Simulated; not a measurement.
**A series of single points on Na**

System: Na (1 atom in the cell).
Method: DFT, PBEsol, PAW with the program's default frozen-core files, scalar-relativistic, no spin polarisation.

The 9 runs differ only in the geometry, by an even scaling of the cell at fixed fractional positions. The structure derives from an entry of the Crystallography Open Database.

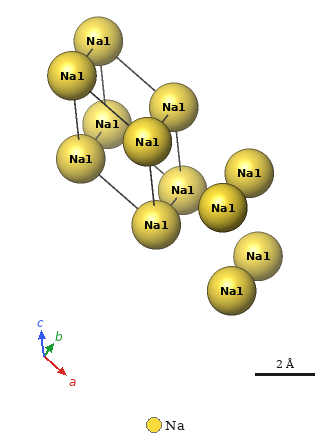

Figure 1. The structure of run 5 (spheres-only view of the cell of the calculation, repeated 2 × 1 × 1, seen slightly off an axis; atoms are numbered from 1 in the order of the input).

### Input of run 5
```yaml
crystal:
  lattice:
    - [-2.1032881624, 2.1032881624, 2.1032881624]
    - [2.1032881624, -2.1032881624, 2.1032881624]
    - [2.1032881624, 2.1032881624, -2.1032881624]
  atoms:
    - { symbol: Na, position: [0.0, 0.0, 0.0] }
kpoints:
  mp_grid: { grid: [12, 12, 12] }
scf:
  occupations: { method: fermi_dirac, width: 0.05 }
hamiltonian:
  xc: pbesol
  pseudopotentials: { kind: paw }
output:
  forces: true
  stress: true
  eigenvalues: true
  efg: { contact_densities: true }
```

Command:
```bash
dft run input.yaml --threads 1 --pin off --max-ram 3072MiB --backend cpu --events-out ev --progress --plain --runs-dir out
```

Run 6 differs from it as follows:
```diff
-    - [-2.1032881624, 2.1032881624, 2.1032881624]
-    - [2.1032881624, -2.1032881624, 2.1032881624]
-    - [2.1032881624, 2.1032881624, -2.1032881624]
+    - [-2.1104180073, 2.1104180073, 2.1104180073]
+    - [2.1104180073, -2.1104180073, 2.1104180073]
+    - [2.1104180073, 2.1104180073, -2.1104180073]
```

### Results, with one run withheld

```csv
run,volume per atom (Å³),"free energy per atom, from the lowest run given (meV)",pressure (GPa)
1,35.699,0.26,0.14
2,35.718,0.24,0.14
3,36.459,0.00,−0.03
4,36.839,0.16,−0.11
5,37.218,0.51,−0.18
6,37.598,?,?
7,38.358,2.56,−0.39
8,38.737,3.55,−0.45
9,39.117,4.69,−0.51
```

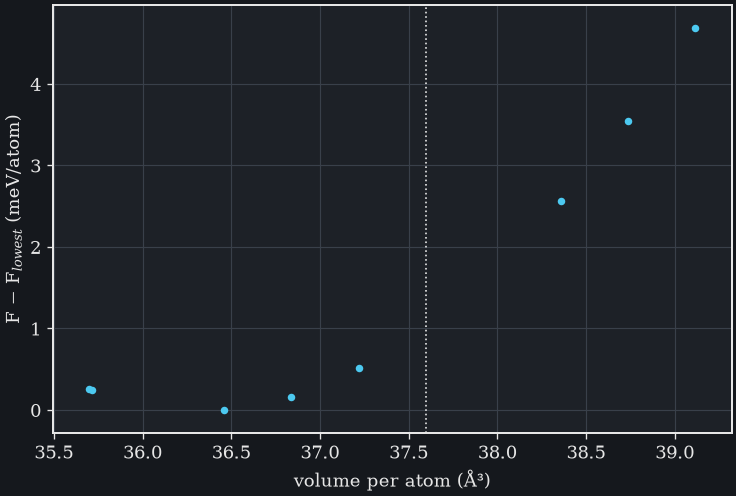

Figure 2. Free energy per atom of the runs given; the dotted line marks run 6.

Fit the runs given and predict run 6.

A cubic polynomial in V^(−2/3) (the Birch–Murnaghan form), fitted to the 8 runs given, misses them by under 0.01 meV per atom. With x = V^(−2/3) − 0.08968 Å⁻², it reads F = 0.52827 − 725.66 x + 2.4362e+05 x² − 3.7811e+05 x³ (meV per atom). At run 6 it gives 1.03 meV per atom, and the run itself gives 1.03. The slope of the fit gives a pressure −dF/dV of −0.26 GPa there, and the run prints −0.25 GPa. The fit has its minimum at 36.324 Å³ per atom, where V d²F/dV² gives 7.88 GPa: the bulk modulus at this level, since symmetry fixes the shape and the positions.

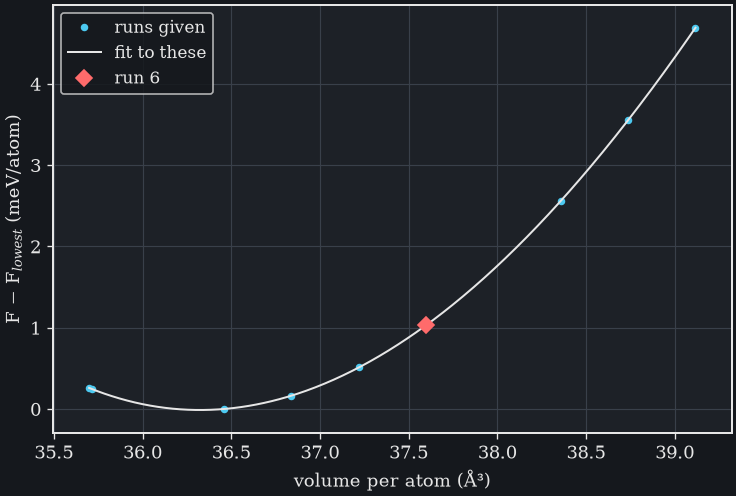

Figure 3. The fit and the withheld run.

### Output, shortened to warnings, some set-up lines, iterations and results (run 6)
```
Basis set: ecut = 420 eV, 683 PW (Γ), exchange–correlation on 50×50×50 points (8 copies of the dense FFT grid, shifted against one another)
Symmetry: 48 space group operations
k-points: 72 of 1728
Initial density: superposition of atomic densities (neutral atoms: chi_scale 0, normalization atom), corrected by the library's trained network
[...]
SCF iter   1: F=—  HF=-1475.868816 eV  |F-HF|=—  |Δ(HF+E_count)|=         —  Δρ=1.62e-3  dr2=4.38e-4  ethr=1.77e-3  ⟨swp⟩=5.1  Hψ=4210  notcnv=0
SCF iter   2: F=—  HF=-1475.868308 eV  |F-HF|=—  |Δ(HF+E_count)|=   5.08e-4  Δρ=5.56e-4  dr2=7.32e-5  ethr=4.86e-6  ⟨swp⟩=2.3  Hψ=1554  notcnv=0
SCF iter   3: F=—  HF=-1475.868301 eV  |F-HF|=—  |Δ(HF+E_count)|=   6.74e-6  Δρ=1.40e-4  dr2=9.54e-6  ethr=8.13e-7  ⟨swp⟩=2.0  Hψ=862  notcnv=0  defer=2
SCF iter   4: F=—  HF=-1475.868305 eV  |F-HF|=—  |Δ(HF+E_count)|=   3.74e-6  Δρ=1.24e-4  dr2=2.45e-6  ethr=1.06e-7  ⟨swp⟩=2.0  Hψ=919  notcnv=0  defer=2
SCF iter   5: F=-1475.868303 eV  HF=-1475.868303 eV  |F-HF|=4.79e-8  |Δ(HF+E_count)|=   2.44e-6  Δρ=2.04e-5  dr2=9.29e-8  ethr=2.73e-8  ⟨swp⟩=2.0  Hψ=919  notcnv=0  defer=2
SCF iter   6: F=-1475.868303 eV  HF=-1475.868303 eV  |F-HF|=1.31e-8  |Δ(HF+E_count)|=   2.60e-8  Δρ=9.32e-6  dr2=1.43e-8  ethr=1.03e-9  ⟨swp⟩=3.2  Hψ=2138  notcnv=0
SCF 1 converged in 6 iterations: F = -1475.868303 eV  dr2 = 1.43e-8
SCF converged after 6 iterations
Free energy (F): -1475.868303 eV
Harris-Foulkes:  -1475.868303 eV  (|F-HF|=1.31e-8)
Internal energy: -1475.862909 eV  (E = F + TS)
E sigma→0 (E₀):  -1475.865606 eV
Entropy (-TS):   -0.005393 eV (-5.393 meV/atom)
Fermi energy:    1.620326 eV
--- Per-component energies (eV) ---
  E_band       = -240.723352
  E_kinetic    = 120.127852
  E_local      = -1446.994581  (includes V_loc(G=0)·N_el)
  E_nonlocal   = 115.847998
  E_hartree    = 528.992784
  E_xc         = -37.610453
  E_vxc        = -48.610930  (∫ρ·V_xc dr)
  E_paw        = -253.454562  (= ΣΔE_a)
  E_vpaw       = -39.077768  (= ΣTr[D̂ρ^β])
  E_aug_tail   = -0.000024  (compensation charges beyond the density's cutoff)
  E_ewald      = -502.826617
  E_core_change = 0.054694  (= ΣΔE_core)
  E_smearing   = -0.005393  (= −TS)
  E_closure    = -0.000000  (closes the sum)
  Σ components = -1475.868303   (vs F -1475.868303, Δ=0.00e0)
--- Forces (eV/Å), atoms counted from 1 ---
  atom   1  Na    -0.00000000     0.00000000    -0.00000000
  max |Σ_I F_I| component: 3.18e-32 eV/Å
--- Stress (GPa, compression-positive) ---
       -0.254709      -0.000000      -0.000000
        0.000000      -0.254709      -0.000000
       -0.000000       0.000000      -0.254709
  P = ⅓ Tr σ = -0.2547 GPa (-2.547 kbar)
--- PAW observables at the nuclei: V_zz in 10²¹ V/m², potentials from the cell's mean, atoms counted from 1 ---
  atom   1  Na V_zz =    -0.000000   η = 0.0000   by run symmetry: forbidden
            electrostatic potential = -971.158239 V   contact ρ = 5878.346637 e/Å³
```

Run times: 9 timed runs behind this needed 1.4 to 1.6 s of wall time each (median 1.4 s), on one thread of Arm Neoverse V2. The hosts were shared, and the program was a development build.
